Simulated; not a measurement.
**Single-point calculation, with input and output: TaAl₇Ga₂₄N₃₂ (part 1 of 3)**

TaAl₇Ga₂₄N₃₂ (defect cell, 64 atoms in the cell), computed with DFT PBE, scalar-relativistic, plane waves, PAW, spin-polarised.

The structure derives from a Materials Project entry.

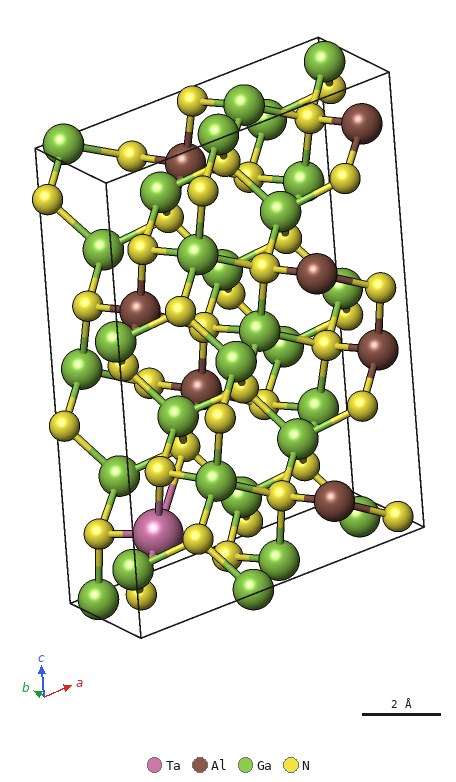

**Figure 1.** The structure (ball-and-stick view of the cell of the calculation, seen slightly off an axis). An atom can appear more than once, as a periodic image.

## Input
```yaml
crystal:
  lattice:
    - [5.141872, -3.167078, 5.483653]
    - [5.149307, -3.167078, -5.483653]
    - [10.29118, 6.334155, -1.0e-06]
  atoms:
    - { symbol: Ta, position: [0.215055062, 0.5542503512, 0.1347446042], spin: 0.44 }
    - { symbol: Al, position: [0.7096072666, 0.0426224821, 0.124633905] }
    - { symbol: Al, position: [0.9552969088, 0.2855629566, 0.3788157956] }
    - { symbol: Al, position: [0.4557765177, 0.7876110766, 0.3748723598] }
    - { symbol: Al, position: [0.7087174194, 0.0404330391, 0.6247608199] }
    - { symbol: Al, position: [0.2092859073, 0.5406924856, 0.6261737243] }
    - { symbol: Al, position: [0.4633079966, 0.7936921485, 0.8696714467] }
    - { symbol: Al, position: [0.9612863873, 0.2929669366, 0.8734667189] }
    - { symbol: Ga, position: [0.1643831287, 0.8394204679, 0.2520272931] }
    - { symbol: Ga, position: [0.6679184935, 0.3316407198, 0.2494304511] }
    - { symbol: Ga, position: [0.9181275446, 0.5815375818, 0.4999557898] }
    - { symbol: Ga, position: [0.4174947386, 0.0794026139, 0.4999105957] }
    - { symbol: Ga, position: [0.6683821384, 0.3316239357, 0.7489500712] }
    - { symbol: Ga, position: [0.1676693348, 0.831771872, 0.7492513859] }
    - { symbol: Ga, position: [0.417392842, 0.0814499801, 0.998843216] }
    - { symbol: Ga, position: [0.9178565771, 0.5838835318, 0.9985111495] }
    - { symbol: Ga, position: [0.5477417838, 0.7125921496, 0.1219637896] }
    - { symbol: Ga, position: [0.0401840054, 0.2114113777, 0.1246286518] }
    - { symbol: Ga, position: [0.2917644325, 0.4538292911, 0.3815866383] }
    - { symbol: Ga, position: [0.7880514602, 0.9584690023, 0.3749290188] }
    - { symbol: Ga, position: [0.0400497574, 0.2082167474, 0.6256345955] }
    - { symbol: Ga, position: [0.5408766685, 0.7080428608, 0.6232205459] }
    - { symbol: Ga, position: [0.7903857086, 0.9607271345, 0.8732095657] }
    - { symbol: Ga, position: [0.2923351837, 0.4597691644, 0.8734569413] }
    - { symbol: Ga, position: [0.3362655924, 0.1599824653, 0.2512030643] }
    - { symbol: Ga, position: [0.8239970525, 0.6666819982, 0.2531544017] }
    - { symbol: Ga, position: [0.0817002739, 0.9160515085, 0.5015243396] }
    - { symbol: Ga, position: [0.584788022, 0.4143003134, 0.5007335358] }
    - { symbol: Ga, position: [0.833755532, 0.6669869057, 0.7488578033] }
    - { symbol: Ga, position: [0.3343433793, 0.1661484244, 0.7489290711] }
    - { symbol: Ga, position: [0.5905882026, 0.4124765716, 0.9959649871] }
    - { symbol: Ga, position: [0.0804812781, 0.9252530546, 0.9949545376] }
    - { symbol: "N", position: [0.0602070237, 0.7530185786, 0.1565318263], spin: 0.2 }
    - { symbol: "N", position: [0.5758737435, 0.2346301038, 0.1544370693] }
    - { symbol: "N", position: [0.8273964956, 0.4830716111, 0.404606541] }
    - { symbol: "N", position: [0.3248221584, 0.9788387771, 0.4060623534] }
    - { symbol: "N", position: [0.5765011741, 0.2326374089, 0.6549401023] }
    - { symbol: "N", position: [0.0762812956, 0.7331363747, 0.6549234083] }
    - { symbol: "N", position: [0.3258584759, 0.9820116794, 0.9045048871] }
    - { symbol: "N", position: [0.8301232889, 0.4849802469, 0.9026855466] }
    - { symbol: "N", position: [0.4629297777, 0.6199328539, 0.0199233909], spin: 0.2 }
    - { symbol: "N", position: [0.9413161356, 0.1209420185, 0.0283591515] }
    - { symbol: "N", position: [0.1921310017, 0.3505023326, 0.2924653183], spin: 0.2 }
    - { symbol: "N", position: [0.6866608298, 0.8670870111, 0.2797978799] }
    - { symbol: "N", position: [0.9407074653, 0.1141903961, 0.5316716745] }
    - { symbol: "N", position: [0.4422821304, 0.613896425, 0.5280213524] }
    - { symbol: "N", position: [0.6947799218, 0.8678010435, 0.7771450477] }
    - { symbol: "N", position: [0.1943493012, 0.3652683644, 0.7788219584] }
    - { symbol: "N", position: [0.2390285617, 0.0748762053, 0.1537634565] }
    - { symbol: "N", position: [0.7396623671, 0.570860505, 0.1551394204] }
    - { symbol: "N", position: [0.9856287374, 0.822364128, 0.4066723422] }
    - { symbol: "N", position: [0.4911587896, 0.3190500498, 0.4058628015] }
    - { symbol: "N", position: [0.7379618678, 0.5716028537, 0.6545884414] }
    - { symbol: "N", position: [0.2383254065, 0.0715250406, 0.6544943389] }
    - { symbol: "N", position: [0.4886724514, 0.3207733457, 0.904040485] }
    - { symbol: "N", position: [0.9875468203, 0.8234910625, 0.90386041] }
    - { symbol: "N", position: [0.362856761, 0.6951765784, 0.2795555532] }
    - { symbol: "N", position: [0.8667759379, 0.1983377919, 0.2833280659] }
    - { symbol: "N", position: [0.1156537197, 0.448974255, 0.5356239578] }
    - { symbol: "N", position: [0.616508844, 0.9483386462, 0.5332139364] }
    - { symbol: "N", position: [0.8674850824, 0.2002304159, 0.7831805629] }
    - { symbol: "N", position: [0.3677825462, 0.6997253267, 0.781421959] }
    - { symbol: "N", position: [0.6182920562, 0.9522844043, 0.0320647773] }
    - { symbol: "N", position: [0.1182712987, 0.4521273905, 0.0321006917], spin: 0.2 }
magnetization:
  spin_polarized: true
basis:
  ecutwfc: 420
  fft_grid_basis: typed
kpoints:
  mp_grid: { grid: [2, 2, 1] }
hamiltonian:
  xc: pbe
  pseudopotentials: { kind: paw }
scf:
  occupations: { method: gaussian, width: 0.05 }
output:
  forces: true
  stress: false
  eigenvalues: true
  bader: true
  write_density: true
  volumetric_format: npy
  populations: true
```

Command:
```bash
dft run input.yaml --threads 8 --pin off --max-ram 16384MiB --backend cpu --events-out ev --progress --plain --runs-dir out
```

## Output
```
Engine: dft, aarch64-unknown-linux-gnu
Pseudopotentials: kind: paw
Pseudopotential: Ta, paw, valence charge 13, recommended cutoff 420 eV (normal), Ta.paw
Pseudopotential: Al, paw, valence charge 3, recommended cutoff 420 eV (normal), Al.paw
Pseudopotential: Ga, paw, valence charge 13, recommended cutoff 420 eV (normal), Ga.paw
Pseudopotential: N, paw, valence charge 5, recommended cutoff 420 eV (normal), N.paw
Functional definition: PBE
  parameter kappa = 0.804
  parameter beta = 0.06672455060314922
  exchange = pbe_x(kappa = kappa, mu = beta*pi^2/3)
  correlation = pbe_c(beta = beta)
Crystal: 64 atoms, lattice volume = 714.914 Å³
Basis set: ecut = 420 eV, 14013 PW (Γ), exchange–correlation on 120×120×162 points (8 copies of the dense FFT grid, shifted against one another)
Bands: 318, of which v1, the nominal top of the filled ones, is band 253 counted from 1 (252 counted from 0)
Symmetry: 1 space group operations
Space group: P1 (ITA 1), of the structure as read, at distance tolerance 8.9e-5 Å
Magnetic group: BNS 1.1 (UNI 1), of the structure as read, at distance tolerance 8.9e-5 Å
k-points: 4
Non-local potential: Ta, projectors of the file, l = 0: 3, l = 1: 2, l = 2: 2, l = 3: 1
Non-local potential: Al, projectors of the file, l = 0: 2, l = 1: 2, l = 2: 1
Non-local potential: Ga, projectors of the file, l = 0: 2, l = 1: 2, l = 2: 3, l = 3: 1
Non-local potential: N, projectors of the file, l = 0: 2, l = 1: 2, l = 2: 1
PAW form: soft (Blöchl's): semilocal exchange-correlation on the pseudo side does not see the compensation charge
PAW one-centre angular grid: Ta, 590 points (default); XC on 64 Gauss nodes
PAW one-centre angular grid: Al, 110 points (default); XC on 64 Gauss nodes
PAW one-centre angular grid: Ga, 590 points (default); XC on 64 Gauss nodes
PAW one-centre angular grid: N, 110 points (default); XC on 64 Gauss nodes
Initial density: superposition of atomic densities (chi_scale 0.1, normalization cell, long waves kept (reshape's long-wave potential 0.25 eV rms))
Starting moments: Σ|m| = 1.24 μB on 5 of 64 sites
Initial wavefunctions: pseudopotential atomic-orbital guess
Functional: x = pbe(κ = 0.804, μ = 0.2195149727645171), c = pbe(β = 0.06672455060314922)
SCF iter   1: F=—  HF=-116820.538758 eV  |F-HF|=—  |Δ(HF+E_count)|=         —  Δρ=5.51e-2 (↑5.51e-2 ↓5.48e-2)  dr2=8.71e1  dr2_m=1.87e-1  M=1.423 μB ∫|m|=1.449 μB  β_m=0.30  ethr=3.10e-3  ⟨swp⟩=6.0  Hψ=10842  notcnv=0
Mixer restart at iter 1: flushing history
preconditioner: auto → Kerker (q_TF=auto, 2.576 Å⁻¹)  [metal: Δε(μ)=0.009 eV  Ē_g=16.520 eV  σ=0.050 eV  W_gap=0.10  n_scr=206 (ndim 8)  ℏωp=31.0 eV  f_vac=0.000  D(μ)=10.14/eV (n_scr^D=38)]
spin=Collinear: Kerker preconditioning applied to the charge; magnetization (m = ρ↑ − ρ↓) channel mixes plain (no charge-response kernel on spin).
SCF iter   2: F=—  HF=-116811.530397 eV  |F-HF|=—  |Δ(HF+E_count)|=    9.01e0  Δρ=3.41e-2 (↑3.41e-2 ↓3.41e-2)  dr2=3.34e1  dr2_m=1.30e-1  M=1.500 μB ∫|m|=1.535 μB  β_m=0.51  ethr=3.10e-3  ⟨swp⟩=2.0  Hψ=3600  notcnv=0  defer=472
SCF iter   3: F=—  HF=-116813.519645 eV  |F-HF|=—  |Δ(HF+E_count)|=    1.99e0  Δρ=1.25e-2 (↑1.23e-2 ↓1.25e-2)  dr2=4.94e0  dr2_m=1.21e-2  M=1.500 μB ∫|m|=1.578 μB  β_m=0.76  ethr=3.10e-3  ⟨swp⟩=2.5  Hψ=4361  notcnv=0  defer=472
SCF iter   4: F=—  HF=-116813.762639 eV  |F-HF|=—  |Δ(HF+E_count)|=   2.43e-1  Δρ=3.25e-3 (↑3.25e-3 ↓3.18e-3)  dr2=6.98e-1  dr2_m=2.17e-4  M=1.500 μB ∫|m|=1.606 μB  β_m=0.88  ethr=9.75e-4  ⟨swp⟩=2.1  Hψ=4234  notcnv=0  defer=476
SCF iter   5: F=—  HF=-116813.926401 eV  |F-HF|=—  |Δ(HF+E_count)|=   1.64e-1  Δρ=1.48e-3 (↑1.48e-3 ↓1.47e-3)  dr2=2.07e-1  dr2_m=4.81e-4  M=1.500 μB ∫|m|=1.616 μB  β_m=0.79  ethr=1.38e-4  ⟨swp⟩=2.0  Hψ=4522  notcnv=0  defer=476
SCF iter   6: F=—  HF=-116813.893503 eV  |F-HF|=—  |Δ(HF+E_count)|=   3.29e-2  Δρ=8.29e-4 (↑8.29e-4 ↓8.27e-4)  dr2=8.71e-2  dr2_m=1.27e-4  M=1.500 μB ∫|m|=1.616 μB  β_m=0.73  ethr=4.10e-5  ⟨swp⟩=2.0  Hψ=4690  notcnv=0  defer=476
SCF iter   7: F=—  HF=-116813.878757 eV  |F-HF|=—  |Δ(HF+E_count)|=   1.47e-2  Δρ=4.48e-4 (↑4.39e-4 ↓4.48e-4)  dr2=4.89e-2  dr2_m=8.37e-6  M=1.500 μB ∫|m|=1.616 μB  β_m=0.87  ethr=1.72e-5  ⟨swp⟩=2.0  Hψ=3400  notcnv=0  defer=476
SCF iter   8: F=—  HF=-116813.872344 eV  |F-HF|=—  |Δ(HF+E_count)|=   6.41e-3  Δρ=3.10e-4 (↑3.10e-4 ↓3.07e-4)  dr2=1.56e-2  dr2_m=6.08e-6  M=1.500 μB ∫|m|=1.615 μB  β_m=0.86  ethr=9.66e-6  ⟨swp⟩=2.4  Hψ=3082  notcnv=0  defer=476
SCF iter   9: F=—  HF=-116813.870220 eV  |F-HF|=—  |Δ(HF+E_count)|=   2.12e-3  Δρ=1.80e-4 (↑1.79e-4 ↓1.80e-4)  dr2=4.11e-3  dr2_m=9.90e-7  M=1.500 μB ∫|m|=1.615 μB  β_m=0.93  ethr=3.08e-6  ⟨swp⟩=2.0  Hψ=2846  notcnv=0  defer=476
SCF iter  10: F=—  HF=-116813.869971 eV  |F-HF|=—  |Δ(HF+E_count)|=   2.49e-4  Δρ=7.58e-5 (↑7.58e-5 ↓7.27e-5)  dr2=7.36e-4  dr2_m=3.45e-7  M=1.500 μB ∫|m|=1.615 μB  β_m=0.96  ethr=8.12e-7  ⟨swp⟩=2.0  Hψ=3319  notcnv=0  defer=476
SCF iter  11: F=—  HF=-116813.869933 eV  |F-HF|=—  |Δ(HF+E_count)|=   3.78e-5  Δρ=4.99e-5 (↑4.99e-5 ↓4.96e-5)  dr2=2.62e-4  dr2_m=5.10e-8  M=1.500 μB ∫|m|=1.615 μB  β_m=0.92  ethr=1.45e-7  ⟨swp⟩=2.0  Hψ=3275  notcnv=0  defer=476
SCF iter  12: F=—  HF=-116813.869898 eV  |F-HF|=—  |Δ(HF+E_count)|=   3.55e-5  Δρ=3.20e-5 (↑3.20e-5 ↓3.15e-5)  dr2=7.97e-5  dr2_m=2.68e-8  M=1.500 μB ∫|m|=1.615 μB  β_m=0.89  ethr=5.18e-8  ⟨swp⟩=2.0  Hψ=4238  notcnv=0  defer=476
SCF iter  13: F=—  HF=-116813.869827 eV  |F-HF|=—  |Δ(HF+E_count)|=   7.09e-5  Δρ=1.71e-5 (↑1.71e-5 ↓1.70e-5)  dr2=1.69e-5  dr2_m=6.03e-9  M=1.500 μB ∫|m|=1.615 μB  β_m=0.83  ethr=1.57e-8  ⟨swp⟩=2.0  Hψ=4442  notcnv=0  defer=476
SCF iter  14: F=—  HF=-116813.869824 eV  |F-HF|=—  |Δ(HF+E_count)|=   2.61e-6  Δρ=9.89e-6 (↑9.89e-6 ↓9.69e-6)  dr2=5.49e-6  dr2_m=5.83e-9  M=1.500 μB ∫|m|=1.615 μB  β_m=0.77  ethr=3.34e-9  ⟨swp⟩=2.0  Hψ=4503  notcnv=0  defer=476
SCF iter  15: F=—  HF=-116813.869824 eV  |F-HF|=—  |Δ(HF+E_count)|=   9.03e-7  Δρ=4.93e-6 (↑4.93e-6 ↓4.44e-6)  dr2=1.07e-6  dr2_m=4.94e-9  M=1.500 μB ∫|m|=1.615 μB  β_m=0.85  ethr=1.08e-9  ⟨swp⟩=2.0  Hψ=4497  notcnv=0  defer=476
SCF iter  16: F=—  HF=-116813.869824 eV  |F-HF|=—  |Δ(HF+E_count)|=   1.47e-7  Δρ=2.80e-6 (↑2.80e-6 ↓2.78e-6)  dr2=2.68e-7  dr2_m=3.17e-10  M=1.500 μB ∫|m|=1.615 μB  β_m=0.71  ethr=2.11e-10  ⟨swp⟩=2.0  Hψ=4504  notcnv=0  defer=476
SCF iter  17: F=—  HF=-116813.869824 eV  |F-HF|=—  |Δ(HF+E_count)|=   1.14e-7  Δρ=1.20e-6 (↑1.20e-6 ↓1.17e-6)  dr2=7.94e-8  dr2_m=1.78e-10  M=1.500 μB ∫|m|=1.615 μB  β_m=0.84  ethr=5.31e-11  ⟨swp⟩=2.0  Hψ=4515  notcnv=0  defer=476
SCF iter  18: F=-116813.869824 eV  HF=-116813.869824 eV  |F-HF|=2.75e-8  |Δ(HF+E_count)|=   1.77e-8  Δρ=6.21e-7 (↑6.21e-7 ↓5.96e-7)  dr2=3.68e-8  dr2_m=5.03e-11  M=1.500 μB ∫|m|=1.615 μB  ethr=1.57e-11  ⟨swp⟩=10.4  Hψ=12710  notcnv=0
SCF 1 converged in 18 iterations: F = -116813.869824 eV  dr2 = 3.68e-8
  greatest PAW one-centre occupation: 1.000 electrons in one spin orbital (limit 2), on the Ta atom at site 0 (counted from 0), in its partial waves of l = 0
```

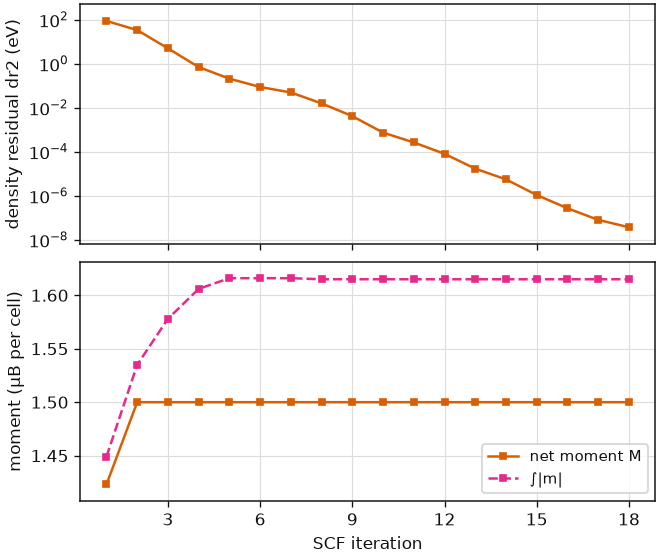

**Figure 2.** Convergence of the self-consistent field: density residual dr2 and magnetic moment against the SCF iteration. The residual falls at every step. The net moment stays at 1.5 μB per cell.

```
SCF converged after 18 iterations
Magnetization: 1.5000 μB (253.7500 up, 252.2500 down)
Absolute magnetization: 1.6122 μB (∫|ρ↑−ρ↓|, with the PAW one-centre terms)
Spin contamination: 0.0057 ħ² per cell (⟨S²⟩ above its minimum at these occupations)
```

Cost: the run behind this (64 atoms in its input) took 4.5 min on 8 threads of Arm Neoverse N1, with a peak memory of 7 GiB. The host was shared, so the time is rough. The program was a development build.
